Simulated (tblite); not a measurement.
# C3H9As (trimethylarsine) at IPEA1-xTB

Aim: the vertical singlet–triplet gap of C3H9As (trimethylarsine) at IPEA1-xTB, from 2 runs. The job is set up through an ASE script.

Program for the calculation: tblite 0.8.0.

14 further runs of the same task are left out: 14 set aside as unsound or not needed.

**What was measured.**

From NIST CCCBDB, for the gas: dipole moment 0.86 D.

The runs below are set against these values where they give the same quantity.

**1. The structure to begin with**

The species is C3H9As (13 atoms), meant as a singlet with charge 0. SMILES: `C[As](C)C`. Geometry: relaxed at PBE0-D4/def2-TZVP.

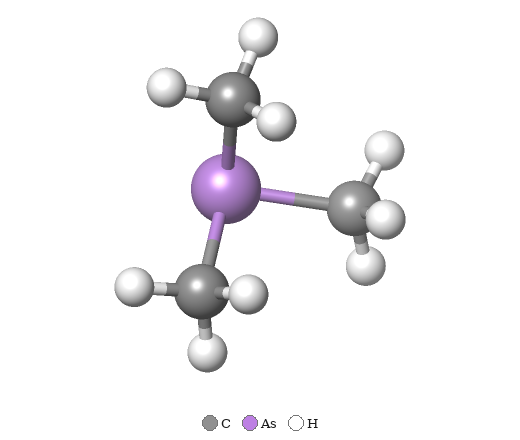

Viewed from a chosen angle; carbon grey, arsenic purple, hydrogen white.

**2. Energy and forces at IPEA1-xTB**

Contents of job.py:

```python
# IPEA1-xTB energy and gradient with ASE
import json
import numpy as np
from ase import Atoms
from ase.units import Bohr
from tblite.ase import TBLite
from ase.units import Hartree
from ase.units import Debye

atoms = Atoms(["C", "As", "C", "C", "H", "H", "H", "H", "H", "H", "H", "H", "H"], positions=Bohr * np.array([
    [-1.093811, 2.702686, -1.346978],
    [1.131228, -0.261519, -1.571062],
    [2.661793, 0.068389, 1.795845],
    [-1.415027, -2.806413, -0.661329],
    [0.042216, 4.419502, -1.458887],
    [-2.158483, 2.703461, 0.420615],
    [-2.409098, 2.691102, -2.934593],
    [1.219421, 0.332063, 3.247721],
    [3.752732, -1.628944, 2.219578],
    [3.943915, 1.682896, 1.808052],
    [-0.484412, -4.616544, -0.332630],
    [-2.741804, -3.033785, -2.222923],
    [-2.448669, -2.252837, 1.036628],
]))
start = atoms.get_positions()

atoms.calc = TBLite(
    method="IPEA1-xTB",
    charge=0,
    accuracy=0.1,
    spin_polarization=1.0,
    verbosity=0,
)
print(f"Energy: {atoms.get_potential_energy() / Hartree:.6f} Eh")
print(f"Dipole: {np.linalg.norm(atoms.get_dipole_moment()) / Debye:.4f} D")
print("Charges:", np.round(atoms.get_charges(), 4))
print("Forces (eV/angstrom):")
for a, F in zip(atoms, atoms.get_forces()):
    print(f"{a.symbol:<2} {F[0]:11.6f} {F[1]:11.6f} {F[2]:11.6f}")
json.dump(dict(energy=atoms.get_potential_energy(), forces=atoms.get_forces().tolist(), dipole=atoms.get_dipole_moment().tolist(), charges=atoms.get_charges().tolist(),
               symbols=atoms.get_chemical_symbols(), start=start.tolist(), final=atoms.positions.tolist()), open("results.json", "w"))
```

On the command line:

```console
$ python job.py
```

What it wrote:

```text
Energy: -15.138233 Eh
Dipole: 1.8379 D
Charges: [-0.0822  0.0121 -0.0822 -0.0822  0.0239  0.0303  0.0239  0.0303  0.0239
  0.0239  0.0239  0.0239  0.0303]
Forces (eV/angstrom):
C    -0.075466    0.264589   -0.185598
As    0.296297   -0.068466   -0.411401
C     0.304814   -0.001358    0.132287
C    -0.107350   -0.292200   -0.116096
H    -0.157580    0.047172    0.030632
H    -0.016736    0.043982   -0.023716
H    -0.043289    0.127415    0.099425
H     0.044590    0.000906    0.027624
H     0.001734    0.095785    0.137281
H    -0.007010   -0.058886    0.156494
H    -0.161754   -0.019471    0.038630
H    -0.056382   -0.093429    0.126986
H    -0.021868   -0.046038   -0.012549
```

Wall time 0.2 s (1 thread of Arm Neoverse V1, shared host).

**3. The triplet**

Contents of calc.py:

```python
import json
import numpy as np
from ase import Atom, Atoms
from tblite.ase import TBLite
from ase.units import Hartree
from ase.units import Debye

mol = Atoms([
    Atom("C", (-0.578820, 1.430200, -0.712790)),
    Atom("As", (0.598620, -0.138390, -0.831370)),
    Atom("C", (1.408560, 0.036190, 0.950320)),
    Atom("C", (-0.748800, -1.485090, -0.349960)),
    Atom("H", (0.022340, 2.338700, -0.772010)),
    Atom("H", (-1.142220, 1.430610, 0.222580)),
    Atom("H", (-1.274840, 1.424070, -1.552920)),
    Atom("H", (0.645290, 0.175720, 1.718620)),
    Atom("H", (1.985860, -0.862000, 1.174550)),
    Atom("H", (2.087030, 0.890550, 0.956780)),
    Atom("H", (-0.256340, -2.442970, -0.176020)),
    Atom("H", (-1.450900, -1.605410, -1.176320)),
    Atom("H", (-1.295780, -1.192150, 0.548560)),
])
start = mol.get_positions()

mol.calc = TBLite(
    method="IPEA1-xTB",
    multiplicity=3,
    accuracy=0.1,
    spin_polarization=1.0,
    verbosity=0,
)
print(f"Energy: {mol.get_potential_energy() / Hartree:.6f} Eh")
print(f"Dipole: {np.linalg.norm(mol.get_dipole_moment()) / Debye:.4f} D")
for a, q in zip(mol, mol.get_charges()):
    print(f"{a.symbol}{a.index + 1} {q:+.4f}")
print("Forces (eV/angstrom):")
for a, F in zip(mol, mol.get_forces()):
    print(f"{a.symbol:<2} {F[0]:11.6f} {F[1]:11.6f} {F[2]:11.6f}")
json.dump(dict(energy=mol.get_potential_energy(), forces=mol.get_forces().tolist(), dipole=mol.get_dipole_moment().tolist(), charges=mol.get_charges().tolist(),
               symbols=mol.get_chemical_symbols(), start=start.tolist(), final=mol.positions.tolist()), open("results.json", "w"))
```

On the command line:

```console
$ python calc.py
```

What it wrote:

```text
Energy: -14.931451 Eh
Dipole: 2.8349 D
C1 -0.0724
As2 +0.0520
C3 -0.0724
C4 -0.0724
H5 +0.0082
H6 +0.0387
H7 +0.0082
H8 +0.0387
H9 +0.0082
H10 +0.0082
H11 +0.0082
H12 +0.0082
H13 +0.0387
Forces (eV/angstrom):
C    -0.689688    1.419578   -0.517606
As    0.810068   -0.186867   -1.126247
C     1.243329    0.064549    1.100613
C    -0.854637   -1.415453   -0.164101
H    -0.200207    0.129412    0.021777
H     0.040129   -0.084574    0.032730
H    -0.096646    0.201901    0.084034
H    -0.075692   -0.003705   -0.063868
H     0.056627    0.094506    0.212469
H     0.048644   -0.045501    0.229702
H    -0.213526   -0.095965    0.049503
H    -0.118146   -0.162913    0.129500
H     0.049745    0.085031    0.011493
```

It took 0.2 s on 1 thread of Arm Neoverse V1, shared host.

**4. Summary of results**

At IPEA1-xTB:

| quantity | value |
| --- | --- |
| singlet: total energy | -15.13823 Eh |
| singlet: dipole moment | 1.84 D |
| singlet: largest force on an atom | 0.512 eV/Å |
| triplet: total energy | -14.93145 Eh |
| triplet: dipole moment | 2.83 D |
| triplet: largest force on an atom | 1.662 eV/Å |
| vertical energy of the triplet above the singlet | 5.627 eV |

In words: At this shape the triplet lies 5.63 eV (543 kJ/mol) above the singlet. The largest force (singlet) is 0.51 eV/Å: the shape isn't a stationary point for this species at this level. Experiment gives 0.86 D for the dipole moment (NIST CCCBDB), so the computed value is 0.98 D (114 %) too high.
